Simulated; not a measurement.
# BN (F-43m): Fe_B, q = 0

How does the lattice of BN (F-43m) respond to Fe_B at charge 0, and which states lie at the filling edge? The model is a cell of 64 host atoms with 1 B taken out and 1 Fe put in.

Calculated with an electronic-structure code; plane-wave PAW DFT, PBE; relaxation and single points of a defect supercell.

## Step 1: The starting structure

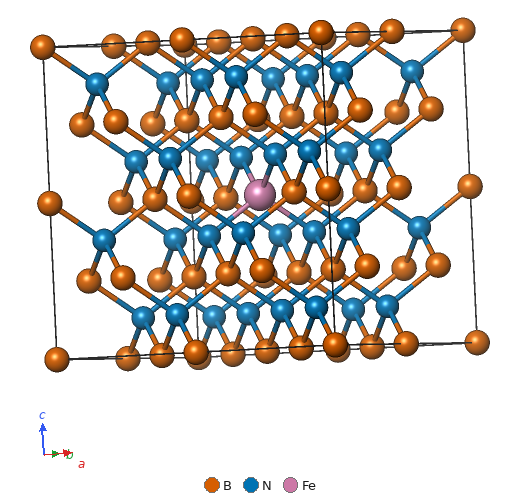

The cell as given, slightly off an axis (boron orange, nitrogen blue, iron pink). Bonds to atoms that aren't drawn are left out. Some periodic images of atoms are drawn too.

The cell holds 64 atoms: 31 B, 32 N and 1 Fe. Its edges and angles: a = 7.249 Å, b = 7.249 Å, c = 7.249 Å, α = 90.0°, β = 90.0°, γ = 90.0°. It derives from BN (space group F-43m). Nearest the centre at fractional (0.500, 0.500, 0.500): Fe57 at 0.00 Å, N8 at 1.57 Å, N46 at 1.57 Å, N31 at 1.57 Å, N53 at 1.57 Å, B42 at 2.56 Å, B28 at 2.56 Å, B27 at 2.56 Å.

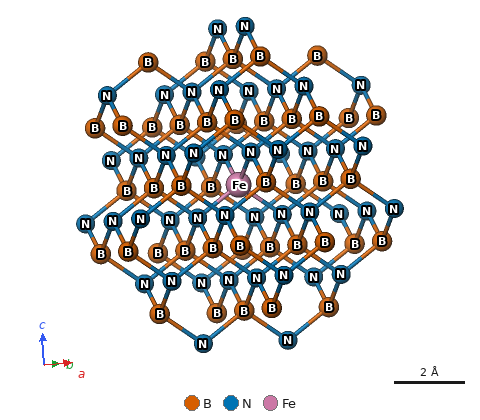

The atoms within 5 Å of the centre.

As a file:

```xyz
64
Lattice="7.2493 0.0000 0.0000 0.0000 0.0000 -7.2493 0.0000 7.2493 0.0000" Properties=species:S:1:pos:R:3 pbc="T T T"
B     0.0000    0.0000    0.0000
B     0.0000    1.8123   -1.8123
B     1.8123    1.8123    0.0000
B     1.8123    0.0000   -1.8123
N     0.9062    2.7185   -0.9062
N     0.9062    0.9062   -2.7185
N     2.7185    0.9062   -0.9062
N     2.7185    2.7185   -2.7185
B     0.0000    3.6247    0.0000
B     0.0000    5.4370   -1.8123
B     1.8123    5.4370    0.0000
B     1.8123    3.6247   -1.8123
N     0.9062    6.3432   -0.9062
N     0.9062    4.5308   -2.7185
N     2.7185    4.5308   -0.9062
N     2.7185    6.3432   -2.7185
B     0.0000    0.0000   -3.6247
B     0.0000    1.8123   -5.4370
B     1.8123    1.8123   -3.6247
B     1.8123    0.0000   -5.4370
N     0.9062    2.7185   -4.5308
N     0.9062    0.9062   -6.3432
N     2.7185    0.9062   -4.5308
N     2.7185    2.7185   -6.3432
B     0.0000    3.6247   -3.6247
B     0.0000    5.4370   -5.4370
B     1.8123    5.4370   -3.6247
B     1.8123    3.6247   -5.4370
N     0.9062    6.3432   -4.5308
N     0.9062    4.5308   -6.3432
N     2.7185    4.5308   -4.5308
N     2.7185    6.3432   -6.3432
B     3.6247    0.0000    0.0000
B     3.6247    1.8123   -1.8123
B     5.4370    1.8123    0.0000
B     5.4370    0.0000   -1.8123
N     4.5308    2.7185   -0.9062
N     4.5308    0.9062   -2.7185
N     6.3432    0.9062   -0.9062
N     6.3432    2.7185   -2.7185
B     3.6247    3.6247    0.0000
B     3.6247    5.4370   -1.8123
B     5.4370    5.4370    0.0000
B     5.4370    3.6247   -1.8123
N     4.5308    6.3432   -0.9062
N     4.5308    4.5308   -2.7185
N     6.3432    4.5308   -0.9062
N     6.3432    6.3432   -2.7185
B     3.6247    0.0000   -3.6247
B     3.6247    1.8123   -5.4370
B     5.4370    1.8123   -3.6247
B     5.4370    0.0000   -5.4370
N     4.5308    2.7185   -4.5308
N     4.5308    0.9062   -6.3432
N     6.3432    0.9062   -4.5308
N     6.3432    2.7185   -6.3432
Fe    3.6247    3.6247   -3.6247
B     3.6247    5.4370   -5.4370
B     5.4370    5.4370   -3.6247
B     5.4370    3.6247   -5.4370
N     4.5308    6.3432   -4.5308
N     4.5308    4.5308   -6.3432
N     6.3432    4.5308   -4.5308
N     6.3432    6.3432   -6.3432
```

Known beforehand: the electronic dielectric constant, 4.61, and the static one, 6.97, from a response run on this crystal (DFPT, PBE) at that run's own cell.

The cell's shortest repeat is 7.2 Å.

Spin is on, and the cell's moment is fixed at 5 μB.

## Step 2: Relaxation, PBE

Each atom starts 0.05 Å or so off its site in a random direction: a symmetric start keeps its symmetry, and would miss off-centre moves and Jahn–Teller distortions. Forces are taken at the zone centre alone. The moment is locked at 5 μB to get this spin state; other moments, where tried, are runs of their own.

The input, q0_M5.relax_smeared/input.yaml:

```yaml
crystal:
  lattice:
    - [7.24934979, 0.0, 0.0]
    - [0.0, 0.0, -7.24934979]
    - [0.0, 7.24934979, 0.0]
  atoms:
    - { symbol: B, position: [0.0, 0.0, 0.0] }
    - { symbol: B, position: [0.0, 0.25, 0.25] }
    - { symbol: B, position: [0.25, 0.0, 0.25] }
    - { symbol: B, position: [0.25, 0.25, 0.0] }
    - { symbol: "N", position: [0.125, 0.125, 0.375] }
    - { symbol: "N", position: [0.125, 0.375, 0.125] }
    - { symbol: "N", position: [0.375, 0.125, 0.125] }
    - { symbol: "N", position: [0.375, 0.375, 0.375] }
    - { symbol: B, position: [0.0, 0.0, 0.5] }
    - { symbol: B, position: [0.0, 0.25, 0.75] }
    - { symbol: B, position: [0.25, 0.0, 0.75] }
    - { symbol: B, position: [0.25, 0.25, 0.5] }
    - { symbol: "N", position: [0.125, 0.125, 0.875] }
    - { symbol: "N", position: [0.125, 0.375, 0.625] }
    - { symbol: "N", position: [0.375, 0.125, 0.625] }
    - { symbol: "N", position: [0.375, 0.375, 0.875] }
    - { symbol: B, position: [0.0, 0.5, 0.0] }
    - { symbol: B, position: [0.0, 0.75, 0.25] }
    - { symbol: B, position: [0.25, 0.5, 0.25] }
    - { symbol: B, position: [0.25, 0.75, 0.0] }
    - { symbol: "N", position: [0.125, 0.625, 0.375] }
    - { symbol: "N", position: [0.125, 0.875, 0.125] }
    - { symbol: "N", position: [0.375, 0.625, 0.125] }
    - { symbol: "N", position: [0.375, 0.875, 0.375] }
    - { symbol: B, position: [0.0, 0.5, 0.5] }
    - { symbol: B, position: [0.0, 0.75, 0.75] }
    - { symbol: B, position: [0.25, 0.5, 0.75] }
    - { symbol: B, position: [0.25, 0.75, 0.5] }
    - { symbol: "N", position: [0.125, 0.625, 0.875] }
    - { symbol: "N", position: [0.125, 0.875, 0.625] }
    - { symbol: "N", position: [0.375, 0.625, 0.625] }
    - { symbol: "N", position: [0.375, 0.875, 0.875] }
    - { symbol: B, position: [0.5, 0.0, 0.0] }
    - { symbol: B, position: [0.5, 0.25, 0.25] }
    - { symbol: B, position: [0.75, 0.0, 0.25] }
    - { symbol: B, position: [0.75, 0.25, 0.0] }
    - { symbol: "N", position: [0.625, 0.125, 0.375] }
    - { symbol: "N", position: [0.625, 0.375, 0.125] }
    - { symbol: "N", position: [0.875, 0.125, 0.125] }
    - { symbol: "N", position: [0.875, 0.375, 0.375] }
    - { symbol: B, position: [0.5, 0.0, 0.5] }
    - { symbol: B, position: [0.5, 0.25, 0.75] }
    - { symbol: B, position: [0.75, 0.0, 0.75] }
    - { symbol: B, position: [0.75, 0.25, 0.5] }
    - { symbol: "N", position: [0.625, 0.125, 0.875] }
    - { symbol: "N", position: [0.625, 0.375, 0.625] }
    - { symbol: "N", position: [0.875, 0.125, 0.625] }
    - { symbol: "N", position: [0.875, 0.375, 0.875] }
    - { symbol: B, position: [0.5, 0.5, 0.0] }
    - { symbol: B, position: [0.5, 0.75, 0.25] }
    - { symbol: B, position: [0.75, 0.5, 0.25] }
    - { symbol: B, position: [0.75, 0.75, 0.0] }
    - { symbol: "N", position: [0.625, 0.625, 0.375] }
    - { symbol: "N", position: [0.625, 0.875, 0.125] }
    - { symbol: "N", position: [0.875, 0.625, 0.125] }
    - { symbol: "N", position: [0.875, 0.875, 0.375] }
    - { symbol: Fe, position: [0.5, 0.5, 0.5], spin: 5.0 }
    - { symbol: B, position: [0.5, 0.75, 0.75] }
    - { symbol: B, position: [0.75, 0.5, 0.75] }
    - { symbol: B, position: [0.75, 0.75, 0.5] }
    - { symbol: "N", position: [0.625, 0.625, 0.875] }
    - { symbol: "N", position: [0.625, 0.875, 0.625] }
    - { symbol: "N", position: [0.875, 0.625, 0.625] }
    - { symbol: "N", position: [0.875, 0.875, 0.875] }
  host:
    repeats: [2, 2, 2]
    atoms:
      - { symbol: B, position: [0.0, 0.0, 0.0] }
      - { symbol: B, position: [0.0, 0.5, 0.5] }
      # ... 6 more atoms of the perfect host
basis:
  ecutwfc: 420
  xc_grid: 2
hamiltonian:
  xc: pbe
kpoints:
  mp_grid: { grid: [1, 1, 1] }
magnetization:
  spin_polarized: true
  initial_magnetization: 5
  spin_locking: { lock_magnetization: hard }
scf:
  occupations: { method: fermi_dirac, width: 0.01 }
  max_iter: 80
output:
  forces: true
  charged_corrections:
    epsilon: 4.61
    static_epsilon: 6.97
    defect_position: [0.5, 0.5, 0.5]
relax:
  f_tol: 0.01
  max_steps: 80
  random_displacement: { amplitude: 0.05, seed: 8341 }
checkpoint:
  write: "../q0_M5.relax_smeared.run"
  compress: false
  write_wavefunctions: true
  write_every: 100000
```

On the command line:

```bash
$ dft run input.yaml --threads 4 --pin off --max-ram 9420MiB --backend cpu --events-out ev --progress --plain --runs-dir out
```

Numbers of over 12 decimals in the logs are rounded to 6 here.

What it wrote:

```text
[... repeated set-up lines and file paths are left out, and long positions are rounded to six places ...]
Warning: where an SCF of this run starts from atoms to list the orders of its open shells, Fe (site 56, from 0) starts with 4.00 μB on its 3d shell, in the place of the 5.00 μB that the deck gives it: its open shells can hold no more by Hund's first rule. [...]
Engine: dft, aarch64-unknown-linux-gnu
Pseudopotentials: kind: paw
Pseudopotential: B, paw, valence charge 3, recommended cutoff 420 eV (normal), B.paw
Pseudopotential: N, paw, valence charge 5, recommended cutoff 420 eV (normal), N.paw
Pseudopotential: Fe, paw, valence charge 16, recommended cutoff 420 eV (normal), Fe.paw
Functional definition: PBE
  parameter kappa = 0.804
  parameter beta = 0.066725
  exchange = pbe_x(kappa = kappa, mu = beta*pi^2/3)
  correlation = pbe_c(beta = beta)
Crystal: 64 atoms, lattice volume = 380.976 Å³
Basis set: ecut = 420 eV, 7441 PW (Γ), exchange–correlation on 100×100×100 points (8 copies of the dense FFT grid, shifted against one another)
Bands: 201, of which v1, the nominal top of the filled ones, is band 135 counted from 1 (134 counted from 0)
Symmetry: 1 space group operations
k-points: 1
Non-local potential: B, projectors of the file, l = 0: 2, l = 1: 2, l = 2: 1
Non-local potential: N, projectors of the file, l = 0: 2, l = 1: 2, l = 2: 1
Non-local potential: Fe, projectors of the file, l = 0: 3, l = 1: 2, l = 2: 3, l = 3: 1
PAW form: soft (Blöchl's): semilocal exchange-correlation on the pseudo side does not see the compensation charge
PAW one-centre angular grid: B, 110 points (default); XC on 64 Gauss nodes
PAW one-centre angular grid: N, 110 points (default); XC on 64 Gauss nodes
PAW one-centre angular grid: Fe, 590 points (default); XC on 64 Gauss nodes
Initial density: superposition of atomic densities (chi_scale 0.1, normalization cell, long waves kept (reshape's long-wave potential 0.33 eV rms))
Starting moments: Σ|m| = 5 μB on 1 of 64 sites
Initial wavefunctions: pseudopotential atomic-orbital guess
Functional: x = pbe(κ = 0.804, μ = 0.219515), c = pbe(β = 0.066725)
SCF iter   1: F=—  HF=-21680.021794 eV  |F-HF|=—  |Δ(HF+E_count)|=         —  Δρ=8.04e-2 (↑8.04e-2 ↓7.41e-2)  dr2=7.94e1  dr2_m=3.89e-1  M=5.000 μB ∫|m|=5.006 μB  β_m=0.30  ethr=3.10e-3  ⟨swp⟩=6.0  Hψ=1525  notcnv=0  defer=93
preconditioner: auto → Resta (q_TF=auto, 2.575 Å⁻¹)  ε∞=4.0  [insulator: Δε(μ)=1.575 eV  Ē_g=17.696 eV  σ=0.010 eV  W_gap=1.00  n_scr=92 (ndim 8)  ℏωp=30.7 eV  f_vac=0.000  D(μ)=0.00/eV (n_scr^D=0)  ε∞_Penn≈4.0]
spin=Collinear: Resta preconditioning applied to the charge; magnetization (m = ρ↑ − ρ↓) channel mixes plain (no charge-response kernel on spin).
SCF iter   2: F=—  HF=-21665.378476 eV  |F-HF|=—  |Δ(HF+E_count)|=    1.46e1  Δρ=4.79e-2 (↑4.79e-2 ↓4.62e-2)  dr2=2.86e1  dr2_m=1.10e-1  M=5.000 μB ∫|m|=5.007 μB  β_m=0.50  ethr=3.10e-3  ⟨swp⟩=2.5  Hψ=748  notcnv=0  defer=119
SCF iter   3: F=—  HF=-21659.899124 eV  |F-HF|=—  |Δ(HF+E_count)|=    5.48e0  Δρ=1.70e-2 (↑1.55e-2 ↓1.70e-2)  dr2=2.31e0  dr2_m=1.61e-1  M=5.000 μB ∫|m|=5.014 μB  β_m=0.71  ethr=3.10e-3  ⟨swp⟩=3.0  Hψ=750  notcnv=0  defer=116
SCF iter   4: F=—  HF=-21660.051877 eV  |F-HF|=—  |Δ(HF+E_count)|=   1.53e-1  Δρ=8.29e-3 (↑8.29e-3 ↓2.51e-3)  dr2=2.19e-1  dr2_m=4.03e-2  M=5.000 μB ∫|m|=5.020 μB  β_m=0.71  ethr=8.59e-4  ⟨swp⟩=3.0  Hψ=727  notcnv=0  defer=116
SCF iter   5: F=—  HF=-21660.050661 eV  |F-HF|=—  |Δ(HF+E_count)|=         —  Δρ=3.36e-3 (↑2.10e-3 ↓3.36e-3)  dr2=1.02e-1  dr2_m=2.05e-3  M=5.000 μB ∫|m|=5.021 μB  β_m=0.71  ethr=8.13e-5  ⟨swp⟩=3.0  Hψ=761  notcnv=0  defer=116
Mixer restart at iter 5: flushing history
SCF iter   6: F=—  HF=-21660.071085 eV  |F-HF|=—  |Δ(HF+E_count)|=   2.04e-2  Δρ=5.61e-3 (↑5.61e-3 ↓2.29e-3)  dr2=1.77e-1  dr2_m=1.04e-2  M=5.000 μB ∫|m|=5.020 μB  β_m=0.41  ethr=3.80e-5  ⟨swp⟩=3.5  Hψ=719  notcnv=0  defer=116
SCF iter   7: F=—  HF=-21660.042525 eV  |F-HF|=—  |Δ(HF+E_count)|=   2.86e-2  Δρ=1.76e-3 (↑1.76e-3 ↓4.61e-4)  dr2=1.04e-2  dr2_m=1.98e-3  M=5.000 μB ∫|m|=5.021 μB  β_m=0.76  ethr=3.80e-5  ⟨swp⟩=2.5  Hψ=727  notcnv=0  defer=116
SCF iter   8: F=—  HF=-21660.044494 eV  |F-HF|=—  |Δ(HF+E_count)|=   1.97e-3  Δρ=1.59e-4 (↑1.59e-4 ↓1.14e-4)  dr2=1.09e-4  dr2_m=3.68e-5  M=5.000 μB ∫|m|=5.022 μB  β_m=0.77  ethr=3.87e-6  ⟨swp⟩=2.5  Hψ=690  notcnv=0  defer=116
SCF iter   9: F=—  HF=-21660.044534 eV  |F-HF|=—  |Δ(HF+E_count)|=   3.99e-5  Δρ=3.75e-5 (↑3.75e-5 ↓3.67e-5)  dr2=1.48e-5  dr2_m=2.87e-7  M=5.000 μB ∫|m|=5.022 μB  β_m=0.77  ethr=4.06e-8  ⟨swp⟩=2.0  Hψ=642  notcnv=0  defer=116
SCF iter  10: F=—  HF=-21660.044545 eV  |F-HF|=—  |Δ(HF+E_count)|=   1.08e-5  Δρ=2.29e-5 (↑2.29e-5 ↓1.51e-5)  dr2=4.83e-6  dr2_m=9.28e-8  M=5.000 μB ∫|m|=5.022 μB  β_m=0.88  ethr=5.49e-9  ⟨swp⟩=2.0  Hψ=571  notcnv=0  defer=116
SCF iter  11: F=—  HF=-21660.044545 eV  |F-HF|=—  |Δ(HF+E_count)|=   8.14e-7  Δρ=5.63e-6 (↑5.63e-6 ↓3.45e-6)  dr2=2.53e-7  dr2_m=7.26e-9  M=5.000 μB ∫|m|=5.022 μB  β_m=0.83  ethr=1.79e-9  ⟨swp⟩=2.5  Hψ=573  notcnv=0  defer=116
SCF iter  12: F=-21660.044545 eV  HF=-21660.044545 eV  |F-HF|=5.61e-8  |Δ(HF+E_count)|=   2.33e-8  Δρ=3.45e-6 (↑1.04e-6 ↓3.45e-6)  dr2=6.68e-8  dr2_m=5.81e-9  M=5.000 μB ∫|m|=5.022 μB  ethr=9.39e-11  ⟨swp⟩=1.0  Hψ=1081  notcnv=0
SCF 1 converged in 12 iterations: F = -21660.044545 eV  dr2 = 6.68e-8
  greatest PAW one-centre occupation: 1.005 electrons in one spin orbital (limit 2), on the Fe atom at site 56 (counted from 0), in its partial waves of l = 1
relax step   1: F+E_penalty+E_count = -21660.04454540 eV  Δ(F+E_penalty+E_count) = +0.000e0 eV  max|allowed force component| = 9.297e0 eV/Å  Δτ_max = 0.0000 Å  (12 SCF iters, dr2 threshold 2.50e-6 eV, accepted)
[... the SCF cycles and remarks between the steps are left out from here to the last step ...]
relax step   2: F+E_penalty+E_count = -21665.97414307 eV  Δ(F+E_penalty+E_count) = -5.930e0 eV  max|allowed force component| = 4.264e0 eV/Å  Δτ_max = 0.1214 Å  (8 SCF iters, dr2 threshold 1.00e-4 eV, accepted)
relax step   3: F+E_penalty+E_count = -21667.77200987 eV  Δ(F+E_penalty+E_count) = -1.798e0 eV  max|allowed force component| = 7.023e-2 eV/Å  Δτ_max = 0.1320 Å  (8 SCF iters, dr2 threshold 1.00e-4 eV, accepted)
relax step   4: F+E_penalty+E_count = -21667.77468600 eV  Δ(F+E_penalty+E_count) = -2.676e-3 eV  max|allowed force component| = 4.257e-3 eV/Å  Δτ_max = 0.0041 Å  (7 SCF iters, dr2 threshold 3.08e-7 eV, accepted)
iter 1 solved again at ethr=8.44e-12 eV; its pass at ethr=3.10e-3 eV (dr2=2.27e-8 eV) is discarded
SCF iter   1: F=—  HF=-21667.774686 eV  |F-HF|=—  |Δ(HF+E_count)|=         —  Δρ=1.67e-6 (↑1.67e-6 ↓1.40e-6)  dr2=2.27e-8  dr2_m=1.60e-10  M=5.000 μB ∫|m|=5.048 μB  β_m=0.65  ethr=8.44e-12  ⟨swp⟩=1.5  Hψ=1123  notcnv=0  defer=119
SCF iter   2: F=-21667.774686 eV  HF=-21667.774686 eV  |F-HF|=5.17e-9  |Δ(HF+E_count)|=   6.77e-9  Δρ=1.27e-6 (↑4.92e-7 ↓1.27e-6)  dr2=6.62e-9  dr2_m=2.27e-9  M=5.000 μB ∫|m|=5.048 μB  ethr=8.43e-12  ⟨swp⟩=1.0  Hψ=1081  notcnv=0
SCF 5 converged in 2 iterations: F = -21667.774686 eV  dr2 = 6.62e-9
relax step   5: F+E_penalty+E_count = -21667.77468615 eV  Δ(F+E_penalty+E_count) = -1.541e-7 eV  max|allowed force component| = 4.239e-3 eV/Å  Δτ_max = 0.0000 Å  (2 SCF iters, accepted)
NSCF: frozen V_eff on 1 k-points
the band table was solved once a step of the walk had ended and its energy, with any forces and stress, was formed, with the checks that follow a solve (2126 applications of the Hamiltonian). They found nothing against the state; [...]
SCF converged after 2 iterations
Magnetization: 5.0000 μB (137.0000 up, 132.0000 down)
Absolute magnetization: 5.0501 μB (∫|ρ↑−ρ↓|, with the PAW one-centre terms)
Spin contamination: 0.0132 ħ² per cell (⟨S²⟩ above its minimum at these occupations)
Per-site moments (μB) at R_I (Å): [(0.000146919, 0.647201), (-0.000229348, 0.643953), (-0.000229248, 0.643957), [... 61 left out ...]
Free energy (F): -21667.774686 eV
Harris-Foulkes:  -21667.774686 eV  (|F-HF|=5.17e-9)
Internal energy: -21667.774686 eV  (E = F + TS)
E sigma→0 (E₀):  -21667.774686 eV
Fermi energy:    12.897782 (↑ 14.402368, ↓ 12.256908) eV
--- Per-component energies (eV) ---
  E_band       = 590.907833
  E_kinetic    = 6260.611321
  E_local      = -8816.273518  (includes V_loc(G=0)·N_el)
  E_nonlocal   = 2025.148731
  E_hartree    = 2987.460003
  E_xc         = -3078.358122
  E_vxc        = -3836.100435  (∫ρ·V_xc dr)
  E_paw        = -7897.697970  (= ΣΔE_a)
  E_vpaw       = -1017.397265  (= ΣTr[D̂ρ^β])
  E_aug_tail   = 0.003856  (compensation charges beyond the density's cutoff)
  E_ewald      = -13148.668987
  E_smearing   = -0.000000  (= −TS)
  E_closure    = 0.000000  (closes the sum)
  Σ components = -21667.774686   (vs F -21667.774686, Δ=0.00e0)
--- Forces (eV/Å), atoms counted from 1 ---
  atom   1  B      0.00003822    -0.00013114    -0.00017092
  atom   2  B      0.00164069    -0.00051198    -0.00032701
  [... 5 atoms left out ...]
  atom   8  N     -0.00023836     0.00067510     0.00046354
  [... 3 atoms left out ...]
  atom  12  B     -0.00423888    -0.00114192     0.00398018
  [... 6 atoms left out ...]
  atom  19  B     -0.00364467    -0.00347052     0.00118685
  [... 7 atoms left out ...]
  atom  27  B     -0.00411888     0.00405984    -0.00068205
  [... 3 atoms left out ...]
  atom  31  N     -0.00081714     0.00011888     0.00042154
  [... 10 atoms left out ...]
  atom  42  B      0.00110120     0.00350033     0.00410004
  [... 1 atom left out ...]
  atom  44  B      0.00340952     0.00130426     0.00373154
  [... 1 atom left out ...]
  atom  46  N     -0.00028333     0.00037727     0.00079857
  [... 6 atoms left out ...]
  atom  53  N      0.00067318    -0.00128152    -0.00157381
  [... 3 atoms left out ...]
  atom  57  Fe     0.00073505    -0.00043320    -0.00055460
  [... 7 atoms left out ...]
  max |Σ_I F_I| component: 1.95e-6 eV/Å
--- Band table (eV) ---
  k-point 0 ↑: bands = ["-77.4168", "-43.4912", "-43.4910", "-43.4910", [... 193 left out ...] "23.9489", "23.9489", "23.9803", "23.9804"]
  k-point 0 ↓: bands = ["-73.4147", "-39.5953", "-39.5952", "-39.5952", [... 193 left out ...] "23.9986", "23.9986", "24.0716", "24.0717"]
--- Relaxed structure (5 steps of the walk, 5 accepted, 0 SCFs on fresh bases) ---
  F+E_penalty+E_count = -21667.77468615 eV   max|allowed force component| = 4.239e-3 eV/Å
  atoms:
    - { symbol: B, position: [0.000638, 0.000240, 0.001141] }
    - { symbol: B, position: [-0.000176, 0.249616, 0.250519] }
    [... 5 atoms left out ...]
    - { symbol: N, position: [0.356169, 0.355772, 0.356663] }
    [... 3 atoms left out ...]
    - { symbol: B, position: [0.246377, 0.245979, 0.499118] }
    [... 6 atoms left out ...]
    - { symbol: B, position: [0.246374, 0.498222, 0.246873] }
    [... 7 atoms left out ...]
    - { symbol: B, position: [0.246377, 0.502266, 0.755404] }
    [... 3 atoms left out ...]
    - { symbol: N, position: [0.356173, 0.644715, 0.645611] }
    [... 10 atoms left out ...]
    - { symbol: B, position: [0.502661, 0.245980, 0.755405] }
    [... 1 atom left out ...]
    - { symbol: B, position: [0.754904, 0.245978, 0.503159] }
    [... 1 atom left out ...]
    - { symbol: N, position: [0.645110, 0.355776, 0.645607] }
    [... 6 atoms left out ...]
    - { symbol: N, position: [0.645100, 0.644696, 0.356684] }
    [... 3 atoms left out ...]
    - { symbol: Fe, position: [0.500624, 0.500231, 0.501148] }
    [... 7 atoms left out ...]
```

The job ended after 49 s (4 threads of Arm Neoverse N1, shared host; peak memory 0.8 GiB; 2.9 min of CPU time).

(Part 1 of 2 ends here.)

[Logs are printed without paths, hosts, clocks, repeated set-up lines and the standing remarks that a program may print on its own settings, such as how far it seeks lower states.]

[Hosts, paths, dates, database ids (printed as entryN), source tags and the programs' standing remarks are cut or masked in the printed files.]

[A defect's name tells the site on which it was built; relaxed atoms can leave that site.]

[For some hosts the program warned that the k-mesh of the response run may be too coarse for force constants and the static dielectric constant; such warnings are not shown here.]
